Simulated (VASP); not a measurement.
# The band structure of ZnSb

ZnSb in the orthorhombic space group Pbca; a = 6.217 Å, b = 7.737 Å and c = 8.118 Å. These bands were calculated in VASP with the r²SCAN functional (4 × 3 × 3 k-points). Dots are the computed points. Zero is the top of the valence band.

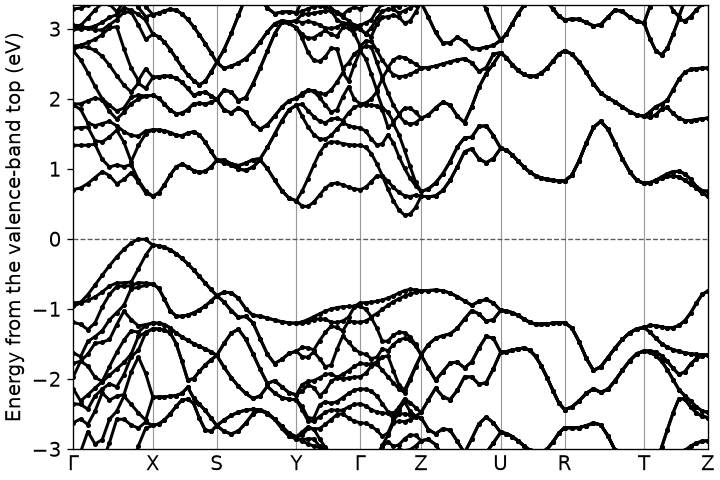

On the lines shown, the highest filled state is between X and Γ (about 18 % of the way from X), the lowest empty one between Z and Γ (about 27 % of the way from Z). That makes an indirect gap of 0.34 eV. Vertical transitions start at 0.66 eV, between X and Γ (about 9 % of the way from X). The run leaves out spin–orbit coupling, which for Sb splits and shifts bands noticeably.

Cost of the run (VASP, SCF and bands, r2SCAN, ZnSb, 16 atoms, k-mesh 4×3×3, cutoff 400 eV): 16 min of wall time on 8 MPI ranks of Intel Xeon Platinum 8375C at 2.90GHz (Ice Lake), shared host.
